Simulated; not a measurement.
## ScAl3 (Pm-3m): cost and accuracy of phonon frequencies

Wanted: the same phonon run on ScAl3 (Pm-3m) at several levels of theory.

Method: DFT PBEsol, scalar-relativistic, plane waves, PAW; PAW set soft_1, in the first sound run; inputs show where later runs differ.

## (1) The structure

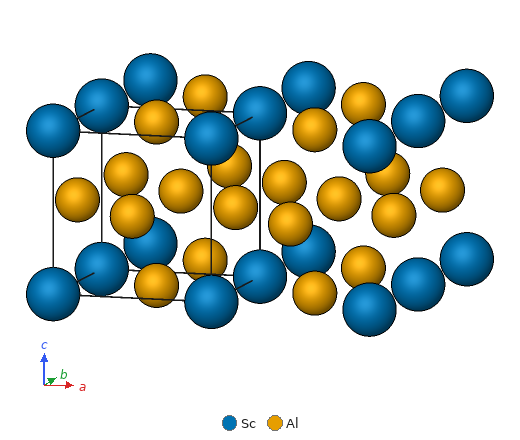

Start, viewed slightly off an axis; scandium blue, aluminium orange. 2×2×1 cells are drawn. Some periodic images of atoms are drawn too.

## (2) Bringing the structure to rest

The cell and atoms are relaxed, since residual forces and stress would shift the frequencies.

File input.yaml:

```yaml
crystal:
  lattice:
    - [4.08780657, 0.0, 0.0]
    - [0.0, 4.08780657, 0.0]
    - [0.0, 0.0, 4.08780657]
  atoms:
    - { symbol: Sc, position: [0.0, 0.0, 0.0] }
    - { symbol: Al, position: [0.5, 0.0, 0.5] }
    - { symbol: Al, position: [0.0, 0.5, 0.5] }
    - { symbol: Al, position: [0.5, 0.5, 0.0] }
kpoints:
  mp_grid: { grid: [10, 10, 10] }
hamiltonian:
  xc: pbesol
  pseudopotentials: { kind: paw, paw: { folder: soft_1 }, xc_functional: pbe }
scf:
  occupations: { method: gaussian, width: 0.1 }
output:
  forces: true
  stress: true
  eigenvalues: true
  write_density: true
  write_potential: true
  elf: true
  volumetric_format: npy
relax:
  adjacent_minimum: "off"
  f_tol: 0.005
  max_steps: 80
  cell: { stress_tol: 0.05 }
```

The run is started by

```
$ dft run input.yaml --threads 4 --pin off --max-ram 16384MiB --backend cpu --events-out ev --progress --plain --runs-dir out
```

Numbers of over 12 decimals in the logs are rounded to 6 here.

What it wrote:

```text
Engine: dft, aarch64-unknown-linux-gnu
Pseudopotentials: kind: paw
Pseudopotential: Sc, paw, valence charge 11, recommended cutoff 420 eV (normal), soft_1/Sc.paw
Pseudopotential: Al, paw, valence charge 3, recommended cutoff 420 eV (normal), soft_1/Al.paw
Functional definition: PBEsol
  exchange = pbesol_x
  correlation = pbesol_c
Crystal: 4 atoms, lattice volume = 68.308 Å³
Basis set: ecut = 420 eV, 1357 PW (Γ), exchange–correlation on 60×60×60 points (8 copies of the dense FFT grid, shifted against one another)
Bands: 14, of which v1, the nominal top of the filled ones, is band 10 counted from 1 (9 counted from 0)
Symmetry: 48 space group operations
Space group: Pm-3m (ITA 221), of the structure as read, at distance tolerance 4.1e-5 Å
k-points: 56 of 1000
Non-local potential: Sc, projectors of the file, l = 0: 3, l = 1: 2, l = 2: 3, l = 3: 1
Non-local potential: Al, projectors of the file, l = 0: 2, l = 1: 2, l = 2: 1
PAW form: soft (Blöchl's): semilocal exchange-correlation on the pseudo side does not see the compensation charge
PAW frozen core: Sc, regenerated for the run's functional, and the local potential with it (the file was generated under x = pbe(κ = 0.804, μ = 0.219515), c = pbe(β = 0.066725))
PAW frozen core: Al, regenerated for the run's functional, and the local potential with it (the file was generated under x = pbe(κ = 0.804, μ = 0.219515), c = pbe(β = 0.066725))
PAW one-centre angular grid: Sc, 590 points (default); XC on 64 Gauss nodes
PAW one-centre angular grid: Al, 110 points (default); XC on 64 Gauss nodes
Initial density: superposition of atomic densities (chi_scale 0.1, normalization cell, long waves kept (reshape's long-wave potential 0.00 eV rms))
Initial wavefunctions: pseudopotential atomic-orbital guess
Functional: x = pbesol(κ = 0.804, μ = 0.123457), c = pbesol(β = 0.046)
SCF iter   1: F=—  HF=-3687.260340 eV  |F-HF|=—  |Δ(HF+E_count)|=         —  Δρ=2.60e-2  dr2=9.17e-1  ethr=3.10e-3  ⟨swp⟩=5.3  Hψ=4197  notcnv=0
preconditioner: auto → Kerker (q_TF=auto, 2.223 Å⁻¹)  [metal: Δε(μ)=0.047 eV  Ē_g=5.431 eV  σ=0.100 eV  W_gap=0.25  n_scr=18 (ndim 8)  ℏωp=15.6 eV  f_vac=0.000  D(μ)=0.98/eV (n_scr^D=6)]
SCF iter   2: F=—  HF=-3687.051332 eV  |F-HF|=—  |Δ(HF+E_count)|=   2.09e-1  Δρ=1.68e-2  dr2=2.99e-1  ethr=3.10e-3  ⟨swp⟩=2.0  Hψ=1404  notcnv=0  defer=4
SCF iter   3: F=—  HF=-3686.917833 eV  |F-HF|=—  |Δ(HF+E_count)|=   1.33e-1  Δρ=5.38e-3  dr2=3.30e-2  ethr=1.49e-3  ⟨swp⟩=3.0  Hψ=1482  notcnv=0  defer=4
SCF iter   4: F=—  HF=-3686.908088 eV  |F-HF|=—  |Δ(HF+E_count)|=   9.75e-3  Δρ=9.41e-4  dr2=3.88e-4  ethr=1.65e-4  ⟨swp⟩=2.2  Hψ=1260  notcnv=0  defer=4
SCF iter   5: F=—  HF=-3686.907975 eV  |F-HF|=—  |Δ(HF+E_count)|=   1.13e-4  Δρ=1.18e-4  dr2=1.17e-5  ethr=1.94e-6  ⟨swp⟩=2.6  Hψ=1130  notcnv=0  defer=4
SCF iter   6: F=—  HF=-3686.907973 eV  |F-HF|=—  |Δ(HF+E_count)|=   2.45e-6  Δρ=1.51e-5  dr2=1.31e-7  ethr=5.85e-8  ⟨swp⟩=2.2  Hψ=965  notcnv=0  defer=4
SCF iter   7: F=-3686.907973 eV  HF=-3686.907973 eV  |F-HF|=7.73e-12  |Δ(HF+E_count)|=   2.12e-9  Δρ=2.00e-6  dr2=1.80e-9  ethr=5.00e-10  ⟨swp⟩=6.7  Hψ=3954  notcnv=0
SCF 1 converged in 7 iterations: F = -3686.907973 eV  dr2 = 1.80e-9
  greatest PAW one-centre occupation: 0.998 electrons in one spin orbital (limit 2), on the Sc atom at site 0 (counted from 0), in its partial waves of l = 0
relax step   1: F+E_penalty+E_count = -3686.90797253 eV  Δ(F+E_penalty+E_count) = +0.000e0 eV  max|allowed force component| = 9.984e-31 eV/Å  Δτ_max = 0.0000 Å  P = -1.107 GPa  Ω = 68.308 Å³  (7 SCF iters, dr2 threshold 1.00e-7 eV, accepted)
Crystal: 4 atoms, lattice volume = 66.875 Å³
Initial density: handed on by an earlier stage of this run
Initial wavefunctions: those handed on with the density
iter 1 solved again at ethr=5.89e-6 eV; its pass at ethr=3.10e-3 eV (dr2=1.18e-3 eV) is discarded
SCF iter   1: F=—  HF=-3686.910035 eV  |F-HF|=—  |Δ(HF+E_count)|=         —  Δρ=8.02e-4  dr2=1.24e-3  ethr=5.89e-6  ⟨swp⟩=1.9  Hψ=5089  notcnv=0
preconditioner: auto → Kerker (q_TF=auto, 2.231 Å⁻¹)  [metal: Δε(μ)=0.042 eV  Ē_g=5.646 eV  σ=0.100 eV  W_gap=0.23  n_scr=18 (ndim 8)  ℏωp=15.7 eV  f_vac=0.000  D(μ)=1.06/eV (n_scr^D=6)]
SCF iter   2: F=—  HF=-3686.909701 eV  |F-HF|=—  |Δ(HF+E_count)|=   3.34e-4  Δρ=4.30e-4  dr2=2.55e-4  ethr=5.89e-6  ⟨swp⟩=2.1  Hψ=944  notcnv=0
SCF iter   3: F=—  HF=-3686.909584 eV  |F-HF|=—  |Δ(HF+E_count)|=   1.17e-4  Δρ=1.53e-4  dr2=3.51e-5  ethr=1.28e-6  ⟨swp⟩=2.1  Hψ=1097  notcnv=0
SCF iter   4: F=—  HF=-3686.909571 eV  |F-HF|=—  |Δ(HF+E_count)|=   1.26e-5  Δρ=3.18e-5  dr2=6.43e-7  ethr=1.75e-7  ⟨swp⟩=2.0  Hψ=1085  notcnv=0
SCF iter   5: F=-3686.909571 eV  HF=-3686.909571 eV  |F-HF|=3.20e-10  |Δ(HF+E_count)|=   2.94e-7  Δρ=3.69e-6  dr2=5.34e-9  ethr=2.00e-9  ⟨swp⟩=8.1  Hψ=4829  notcnv=0
SCF 2 converged in 5 iterations: F = -3686.909571 eV  dr2 = 5.34e-9
relax step   2: F+E_penalty+E_count = -3686.90957101 eV  Δ(F+E_penalty+E_count) = -1.598e-3 eV  max|allowed force component| = 5.423e-31 eV/Å  Δτ_max = 0.0000 Å  P = +0.829 GPa  Ω = 66.875 Å³  energy of the carried Pulay correction = +2.006e-4 eV  (5 SCF iters, dr2 threshold 4.00e-7 eV, accepted)
Crystal: 4 atoms, lattice volume = 67.481 Å³
iter 1 solved again at ethr=1.13e-6 eV; its pass at ethr=3.10e-3 eV (dr2=2.27e-4 eV) is discarded
SCF iter   1: F=—  HF=-3686.911099 eV  |F-HF|=—  |Δ(HF+E_count)|=         —  Δρ=3.43e-4  dr2=2.31e-4  ethr=1.13e-6  ⟨swp⟩=2.5  Hψ=5037  notcnv=0
preconditioner: auto → Kerker (q_TF=auto, 2.228 Å⁻¹)  [metal: Δε(μ)=0.037 eV  Ē_g=5.625 eV  σ=0.100 eV  W_gap=0.20  n_scr=18 (ndim 8)  ℏωp=15.7 eV  f_vac=0.000  D(μ)=1.12/eV (n_scr^D=6)]
SCF iter   2: F=—  HF=-3686.911036 eV  |F-HF|=—  |Δ(HF+E_count)|=   6.24e-5  Δρ=1.84e-4  dr2=4.65e-5  ethr=1.13e-6  ⟨swp⟩=2.1  Hψ=943  notcnv=0
SCF iter   3: F=—  HF=-3686.911015 eV  |F-HF|=—  |Δ(HF+E_count)|=   2.14e-5  Δρ=6.83e-5  dr2=7.37e-6  ethr=2.32e-7  ⟨swp⟩=2.1  Hψ=1108  notcnv=0
SCF iter   4: F=-3686.911012 eV  HF=-3686.911012 eV  |F-HF|=8.73e-8  |Δ(HF+E_count)|=   2.56e-6  Δρ=1.47e-5  dr2=1.45e-7  ethr=2.00e-9  ⟨swp⟩=5.6  Hψ=4228  notcnv=0
SCF 3 converged in 4 iterations: F = -3686.911012 eV  dr2 = 1.45e-7
relax step   3: F+E_penalty+E_count = -3686.91101223 eV  Δ(F+E_penalty+E_count) = -1.441e-3 eV  max|allowed force component| = 8.217e-31 eV/Å  Δτ_max = 0.0000 Å  P = -0.016 GPa  Ω = 67.481 Å³  energy of the carried Pulay correction = +1.152e-4 eV  (4 SCF iters, dr2 threshold 4.00e-7 eV, accepted)
Initial wavefunctions: pseudopotential atomic-orbital guess (no wavefunctions were taken with the density)
iter 1 solved again at ethr=8.31e-8 eV; its pass at ethr=3.10e-3 eV (dr2=1.66e-5 eV) is discarded
SCF iter   1: F=—  HF=-3686.910901 eV  |F-HF|=—  |Δ(HF+E_count)|=         —  Δρ=1.56e-5  dr2=1.43e-7  ethr=8.31e-8  ⟨swp⟩=2.7  Hψ=6380  notcnv=0
preconditioner: auto → Kerker (q_TF=auto, 2.228 Å⁻¹)  [metal: Δε(μ)=0.038 eV  Ē_g=5.621 eV  σ=0.100 eV  W_gap=0.21  n_scr=18 (ndim 8)  ℏωp=15.7 eV  f_vac=0.000  D(μ)=1.12/eV (n_scr^D=6)]
SCF iter   2: F=—  HF=-3686.910901 eV  |F-HF|=—  |Δ(HF+E_count)|=   7.13e-7  Δρ=9.77e-6  dr2=5.36e-8  ethr=7.13e-10  ⟨swp⟩=2.4  Hψ=1115  notcnv=0
SCF iter   3: F=—  HF=-3686.910901 eV  |F-HF|=—  |Δ(HF+E_count)|=   1.33e-8  Δρ=2.93e-6  dr2=6.87e-9  ethr=2.68e-10  ⟨swp⟩=2.2  Hψ=1115  notcnv=0
SCF iter   4: F=—  HF=-3686.910901 eV  |F-HF|=—  |Δ(HF+E_count)|=   2.10e-9  Δρ=5.64e-7  dr2=1.47e-10  ethr=3.44e-11  ⟨swp⟩=2.9  Hψ=1355  notcnv=0
SCF iter   5: F=-3686.910901 eV  HF=-3686.910901 eV  |F-HF|=5.91e-12  |Δ(HF+E_count)|=  6.96e-11  Δρ=8.46e-8  dr2=7.39e-12  ethr=1.00e-12  ⟨swp⟩=5.1  Hψ=3071  notcnv=0
SCF 4 converged in 5 iterations: F = -3686.910901 eV  dr2 = 7.39e-12
relax step   4: F+E_penalty+E_count = -3686.91090054 eV  Δ(F+E_penalty+E_count) = +1.117e-4 eV  max|allowed force component| = 7.396e-31 eV/Å  Δτ_max = 0.0000 Å  P = -0.019 GPa  Ω = 67.481 Å³  stress off target by 1.87e-2 GPa  SCF on the basis re-selected at this cell (its energy is not comparable with the rows above)  (5 SCF iters)
basis re-selected at this cell: Δ(F+E_penalty+E_count) = +1.117e-4 eV, ΔP = -0.003 GPa vs the last step (what re-selecting the basis moved, of the pressure what is left beyond the Pulay correction that the steps carried, after the strain that the cell walked since its last selection, with what the two solves' SCF thresholds leave and, on support functions, any second-order correction that the steps lacked; it is no m [...]
SCF converged after 5 iterations
Free energy (F): -3686.910901 eV
Harris-Foulkes:  -3686.910901 eV  (|F-HF|=5.91e-12)
Internal energy: -3686.905324 eV  (E = F + TS)
E sigma→0 (E₀):  -3686.908112 eV
Entropy (-TS):   -0.005576 eV (-1.394 meV/atom)
Fermi energy:    9.263136 eV
--- Per-component energies (eV) ---
  E_band       = -123.651997
  E_kinetic    = 279.868501
  E_local      = -1005.415270  (includes V_loc(G=0)·N_el)
  E_nonlocal   = 174.073994
  E_hartree    = 403.498553
  E_xc         = -199.133667
  E_vxc        = -195.546817  (∫ρ·V_xc dr)
  E_paw        = -2337.773479  (= ΣΔE_a)
  E_vpaw       = -183.629637  (= ΣTr[D̂ρ^β])
  E_aug_tail   = 0.000028  (compensation charges beyond the density's cutoff)
  E_ewald      = -1002.210427
  E_core_change = 0.186442  (= ΣΔE_core)
  E_smearing   = -0.005576  (= −TS)
  E_closure    = 0.000000  (closes the sum)
  Σ components = -3686.910901   (vs F -3686.910901, Δ=0.00e0)
--- Forces (eV/Å), atoms counted from 1 ---
  atom   1  Sc     0.00000000     0.00000000     0.00000000
  atom   2  Al     0.00000000    -0.00000000    -0.00000000
  atom   3  Al     0.00000000     0.00000000     0.00000000
  atom   4  Al    -0.00000000     0.00000000     0.00000000
  max |Σ_I F_I| component: 9.86e-31 eV/Å
--- Stress (GPa, compression-positive) ---
       -0.018723       0.000000      -0.000000
        0.000000      -0.018723      -0.000000
       -0.000000      -0.000000      -0.018723
  P = ⅓ Tr σ = -0.0187 GPa (-0.187 kbar)
--- Band table (eV; the first three rows and the last of 56) ---
  k-point 0: bands = [... 6 lower, 6.6124, 7.4429, 7.4429, 7.4429, 10.4686, 10.5562, 10.5562, 10.5562]
  k-point 1: bands = [... 6 lower, 6.6847, 7.4530, 7.4530, 7.9570, 10.5023, 10.5023, 10.5859, 10.8612]
  k-point 2: bands = [... 6 lower, 6.8948, 7.4772, 7.4772, 8.5833, 10.3899, 10.3899, 10.6666, 11.6736]
  k-point 55: bands = [... 6 lower, 4.4424, 4.7367, 6.2949, 6.2949, 6.2949, 10.1967, 11.8884, 11.8884]
--- Relaxed structure (3 steps of the walk, 3 accepted, 1 SCFs on fresh bases) ---
  F+E_penalty+E_count = -3686.91090054 eV   max|allowed force component| = 7.396e-31 eV/Å   (the final SCF, on the basis selected at the relaxed cell)
  cell:  # Å, volume = 67.4814 Å³
    - [4.071252, 0, 0]
    - [0, 4.071252, 0]
    - [0, 0, 4.071252]
  atoms:
    - { symbol: Sc, position: [0, 0, 0] }
    - { symbol: Al, position: [0.500000, 0, 0.500000] }
    - { symbol: Al, position: [0, 0.500000, 0.500000] }
    - { symbol: Al, position: [0.500000, 0.500000, 0] }
```

Run time: 4.6 s. Hardware: 4 threads of Arm Neoverse V1, shared host; peak memory 0.4 GiB.

Step by step:

| step | energy less that of the first step (eV) | largest force component (eV/Å) | pressure (GPa) | volume (Å³) |
| --- | --- | --- | --- | --- |
| 1 | 0.0000 | 0.0000 | -1.11 | 68.31 |
| 2 | -0.0016 | 0.0000 | 0.83 | 66.88 |
| 3 | -0.0030 | 0.0000 | -0.02 | 67.48 |
| 4* | -0.0029 | 0.0000 | -0.02 | 67.48 |

Relaxation steps marked * repeat the geometry before them on a plane-wave basis chosen anew for their cell, so energy and pressure can jump there.

The run keeps the 48 symmetry operations that it works with, so distortions that break them were not tested.

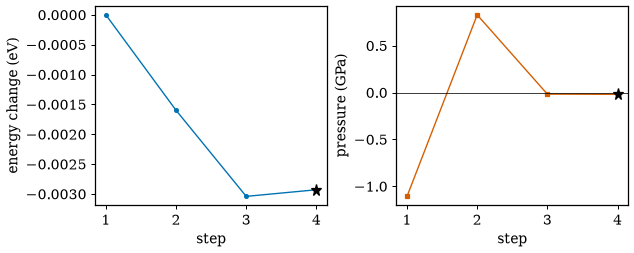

Energy and pressure along the relaxation. Stars mark steps on a basis chosen anew.

| conventional cell, symmetrised | before | after | change |
| --- | --- | --- | --- |
| a (Å) | 4.088 | 4.071 | -0.4 % |
| b (Å) | 4.088 | 4.071 | -0.4 % |
| c (Å) | 4.088 | 4.071 | -0.4 % |
| volume (Å³/atom) | 17.08 | 16.87 | -1.2 % |

The relaxed structure:

```xyz
4
Lattice="4.0713 0.0000 0.0000 0.0000 4.0713 0.0000 0.0000 0.0000 4.0713" Properties=species:S:1:pos:R:3 pbc="T T T"
Sc    0.0000    0.0000    0.0000
Al    2.0356    0.0000    2.0356
Al    0.0000    2.0356    2.0356
Al    2.0356    2.0356    0.0000
```

Numbers from this step:

```yaml
pressure: -0.01872 GPa
volume_per_atom: 16.87 Å³
gap_on_the_k_mesh: 0 eV
```

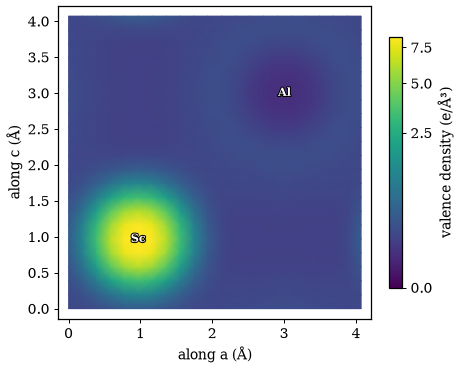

Valence density in the ac plane at fractional y = 0.000, with atoms of Sc and Al within 0.2 Å of it. It is the smooth field of the valence electrons, not physical close to the nuclei. The map starts off the cell's origin, so that atoms lie inside it. The colour scale is stretched toward low values.

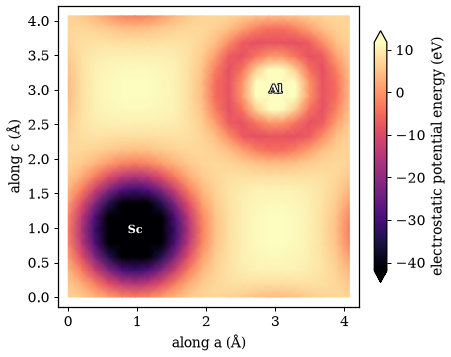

Electrostatic potential energy in the ac plane at fractional y = 0.000, with atoms of Sc and Al within 0.2 Å of it. With pseudopotentials it is smooth inside the atoms' cores, unlike the true potential. The map starts off the cell's origin, so that atoms lie inside it.

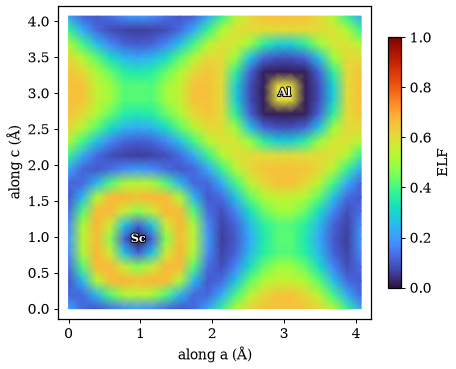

ELF in the ac plane at fractional y = 0.000, with atoms of Sc and Al within 0.2 Å of it. It is the smooth field of the valence electrons, not physical close to the nuclei. The map starts off the cell's origin, so that atoms lie inside it.

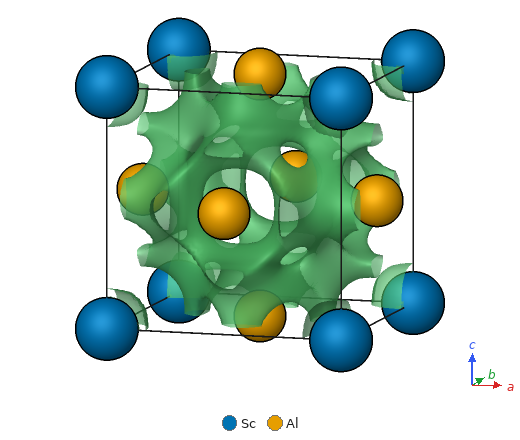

Surface of ELF = 0.64.

In this step the volume went from 17.08 to 16.87 Å³/atom.

## (3) Tight relaxation

Phonons need a cell at rest on their own settings, so the relaxation is repeated with tight tolerances on forces and stress on the k mesh and occupations of the first response run.

File input.yaml:

```yaml
crystal:
  lattice:
    - [4.0712516005, 0.0, 0.0]
    - [0.0, 4.0712516005, 0.0]
    - [0.0, 0.0, 4.0712516005]
  atoms:
    - { symbol: Sc, position: [0.0, 0.0, 0.0] }
    - { symbol: Al, position: [0.5, 0.0, 0.5] }
    - { symbol: Al, position: [0.0, 0.5, 0.5] }
    - { symbol: Al, position: [0.5, 0.5, 0.0] }
kpoints:
  mp_grid: { grid: [12, 12, 12] }
hamiltonian:
  xc: pbesol
  pseudopotentials: { kind: paw, paw: { folder: soft_1 }, xc_functional: pbe }
scf:
  occupations: { method: methfessel_paxton, width: 0.2 }
output:
  forces: true
  stress: true
  eigenvalues: true
relax:
  adjacent_minimum: "off"
  f_tol: 0.001
  max_steps: 60
  cell: { stress_tol: 0.01 }
```

What it wrote:

```text
[...]
Crystal: 4 atoms, lattice volume = 67.481 Å³
Basis set: ecut = 420 eV, 1357 PW (Γ), exchange–correlation on 60×60×60 points (8 copies of the dense FFT grid, shifted against one another)
Bands: 14, of which v1, the nominal top of the filled ones, is band 10 counted from 1 (9 counted from 0)
Symmetry: 48 space group operations
[...]
k-points: 84 of 1728
[...]
k-point 83: bands = [... 6 lower, 4.4412, 4.7363, 6.2930, 6.2930, 6.2930, 10.1944, 11.8861, 11.8861]
--- Relaxed structure (3 steps of the walk, 3 accepted, 1 SCFs on fresh bases) ---
[...]
cell:  # Å, volume = 67.4925 Å³
    - [4.071476, 0, 0]
    - [0, 4.071476, 0.0]
    - [0, 0.0, 4.071476]
  atoms:
    - { symbol: Sc, position: [0, 0, 0] }
    - { symbol: Al, position: [0.5, 0, 0.5] }
    - { symbol: Al, position: [0, 0.5, 0.5] }
    - { symbol: Al, position: [0.5, 0.5, 0] }
[key lines of the parts left out:]
SCF converged after 5 iterations
Free energy (F): -3686.909184 eV
Fermi energy:    9.263690 eV
P = ⅓ Tr σ = 0.0001 GPa (0.001 kbar)
```

It took 5.7 s on 4 threads; peak memory 0.41 GiB; 21 s of CPU time.

Little changed from the start: no atom moved by 0.005 Å and no cell edge by 0.1 %.

Numbers from this step:

```yaml
pressure: 7.66e-5 GPa
```

The forces vanish by symmetry and the pressure is 0.000 GPa, within the tolerances set. The cell now holds 16.87 Å³/atom.

[end of part 1 of 3]

[Logs are printed without paths, hosts, clocks, repeated set-up lines and the standing remarks that a program may print on its own settings, such as how far it seeks lower states.]

[Hosts, paths, dates, database ids (printed as entryN), source tags and the programs' standing remarks are cut or masked in the printed files.]
